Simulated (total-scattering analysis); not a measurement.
# Heating the spinel solid solution Mg(Fe₀.₆₉,Al₀.₃₁)₂O₄: what happens to the pair distribution function

448 atoms of the spinel solid solution Mg(Fe₀.₆₉,Al₀.₃₁)₂O₄ were heated step by step at zero pressure. The method: classical molecular dynamics, Morse and Coulomb pair potential with partial charges (Pedone, Malavasi, Menziani, Cormack and Segre, J. Phys. Chem. B 110, 11780 (2006)). On the left stands the X-ray G(r) at three temperatures, each an average over 5.2 ps, on the right the mean square displacement along one direction. The runs at 1840 and 3200 K are left out, neither a sound crystal nor a full liquid.

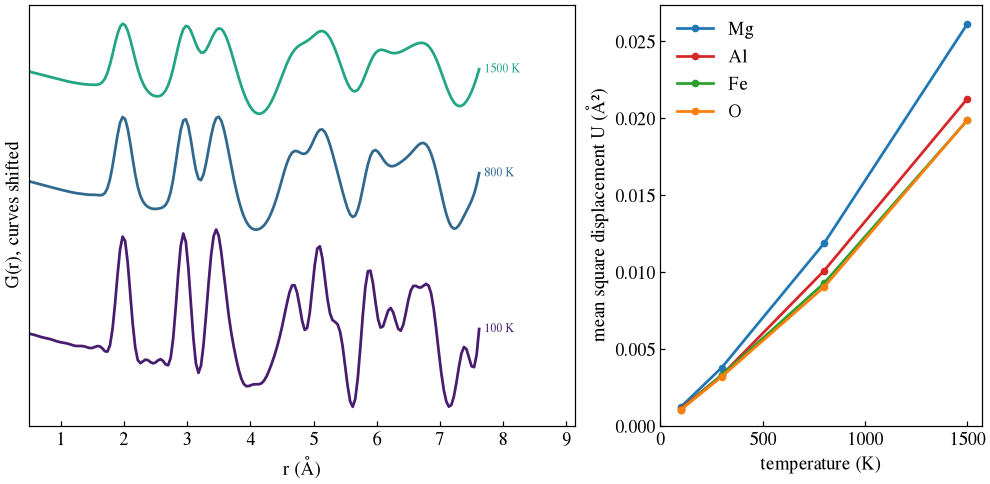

The peaks of G(r) are the distances between atoms; small ripples between them can come from the limited range of Q. Heating makes them wider and lower, since every atom swings further: U of O grows from 0.0032 Å² at 300 K to 0.020 Å² at 1500 K. Over that range T rises 5.0-fold and U between 6.0-fold (Fe) and 6.9-fold (Mg), more than in proportion, since the vibrations aren't quite harmonic. The motion is classical, so U goes to zero with the temperature; real atoms keep their zero-point motion. None of the runs shown melted in its few picoseconds. A small perfect crystal without a surface can be heated well beyond its melting point before it melts.

Values given without a source come from calculations.

Cost of the run (LAMMPS, dynamics of 58165 steps in all, Mg8Al5Fe11O32, 448 atoms): 2.3 min of wall time on 1 thread of Arm Neoverse V1, shared host.
